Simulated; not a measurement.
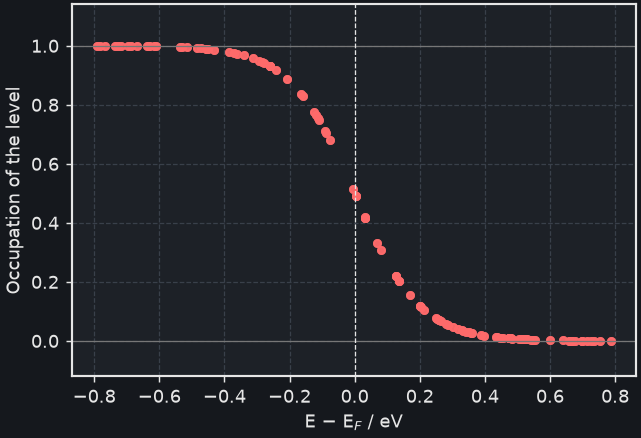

Occupations of the one-electron levels of the k mesh against their energy, from a run on TiNi, space group P4/mmm (No. 123), 2 atoms in the cell, with the program.

> Which smearing scheme was used (Fermi-Dirac, Gaussian, Methfessel-Paxton or cold), and about what width?

Fermi-Dirac smearing with a width of 0.1 eV. The occupations stay between 0 and 1 and have long exponential tails; the slope at the Fermi level is 1/(4 × width).

The run behind this (2 atoms in its input) took 4.2 min (wall time) on one thread of Arm Neoverse V2. The host was shared, so the time is rough. The program was a development build.
